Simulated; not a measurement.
# MoSeS: electron bands

MoSeS (space group P3̄m1, No. 164), a = 3.253 Å and c = 13.617 Å. The bands below were taken from an r²SCAN calculation by the program (a plane-wave cutoff of 500 eV and 12 × 12 × 2 k-points). Dots are the computed points. Zero is the top of the valence band.

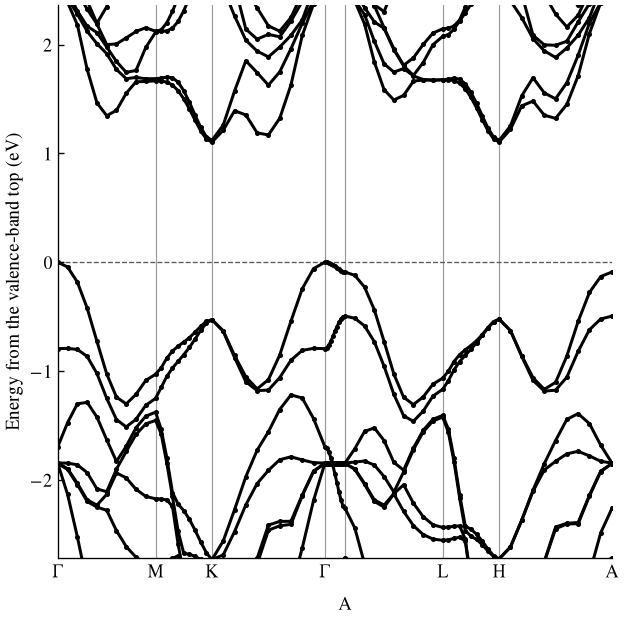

## Read from the plot

1. Where on the path does the valence band peak?
2. Where does the lowest empty state lie?
3. Is the gap on this path direct, and how large is it?

## Answers

1. At Γ.
2. At K. Another minimum, at H, lies only 1 meV higher.
3. Indirect, 1.10 eV; the smallest vertical gap is 1.63 eV.

Spin–orbit coupling isn't included. The structure is taken as given: this run doesn't tell whether it is the form that the compound takes at room conditions.

Measured cost: 7.7 s on 1 × NVIDIA H100 80GB HBM3 (shared by up to 3 runs) with 4 threads of AMD EPYC 7R13 (Zen 3), shared host (SCF and bands, r2SCAN, MoSeS, 6 atoms, k-mesh 12×12×2, cutoff 500 eV).
